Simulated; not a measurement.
# Magnetic orders of CrOCl

CrOCl (space group Pmmn, No. 59); a = 3.190 Å, b = 3.867 Å and c = 7.952 Å. Several collinear patterns were run to self-consistency, and a Heisenberg model was made from the exchange couplings of one of them. Level: PBE+U, with U = 3.5 eV on Cr d.

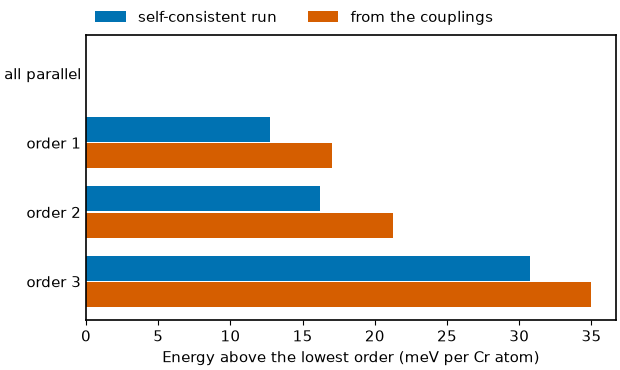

The table tells how many Cr neighbours at a given distance are antiparallel, for the strongest couplings that tell these orders apart (J in meV). Turning one neighbour from parallel to antiparallel adds 2J to the energy per atom.

| order | of 4 at 3.02 Å (J = 2.61) | of 2 at 3.19 Å (J = 1.54) | of 2 at 3.87 Å (J = 6.02) | self-consistent (meV) | from couplings (meV) |
| --- | --- | --- | --- | --- | --- |
| all parallel | 0 | 0 | 0 | 0.00 | 0.00 |
| order 1 | 2 | 2 | 0 | 12.7 | 17.0 |
| order 2 | 4 | 0 | 0 | 16.2 | 21.2 |
| order 3 | 2 | 0 | 2 | 30.7 | 34.9 |

Of the four collinear orders, the one with all moments parallel is lowest. Order 3 costs the most, 30.7 meV. Other patterns weren't tried. The couplings, taken from small rotations in the lowest state, give these energies only roughly: they are off by up to 5.06 meV. Real samples order antiferromagnetically below about 13.7 K (PMC9009105), possibly in a pattern that wasn't tried here. The cell is a computed one from the Materials Project, not a measured one.

Measured cost of the runs behind these results (PBE+U, spin-polarised, CrClO, cutoff 420 eV), all on 4 threads of Intel Xeon Platinum 8375C at 2.90GHz (Ice Lake), shared host:

| run | atoms | k-mesh | runs | wall time |
| --- | --- | --- | --- | --- |
| SCF | 6 | 8×6×4 | 2 | 11 to 13 s each |
| SCF | 12 | 4×6×4 | 1 | 45 s |
| SCF | 12 | 8×3×4 | 1 | 13 s |
| SCF, exchange couplings and bands, from a saved state | 6 | 8×6×4 | 1 | 8.2 min |

Each time is that of one step. Some steps read the files of earlier runs, which need not all be listed here.
